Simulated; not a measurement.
# Light absorbed by a sheet of SnO₂

A sheet of SnO₂, a = 3.227 Å in the plane. Its cell was built from a single layer of SnS₂, with all S replaced by O. The response was computed with PBE and spin–orbit coupling, for independent particles, on a mesh of 18 × 18 × 1 k-points, with Gaussian lines of 0.08 eV full width, widened afterwards by a Gaussian of 0.20 eV. The curve is for a free sheet in a vacuum, with light falling on it at a right angle.

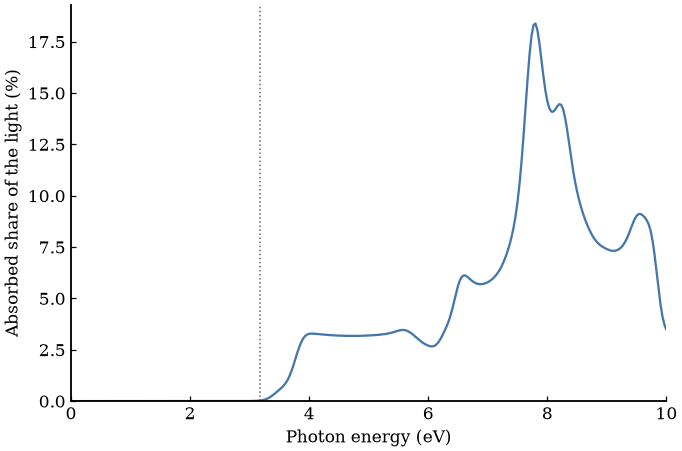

The dotted line marks the smallest vertical gap on the mesh, 3.18 eV. In the range drawn absorption is strongest at 7.8 eV, where the sheet takes up 18.4 % of the light. The first maximum lies at 5.6 eV with 3.5 %. At 4 eV it absorbs 3.3 %.

The attraction between electron and hole, which binds excitons especially strongly in sheets, is left out. Local fields are left out too. The smallest gap of all, 2.63 eV on the mesh, is indirect; the weak absorption that sets in there needs phonons and is missing here. PBE as a rule gives too small a gap, which the missing attraction, strong in sheets, offsets in part. Whether the sheet is stable in this form isn't tested.

Run time: 69 s on 4 threads of AMD EPYC 7B13 (Zen 3), shared host (SCF and optical response, PBE, spin-orbit, SnO2, 3 atoms, k-mesh 9×9×1, cutoff 420 eV, dense mesh 18×18×1).
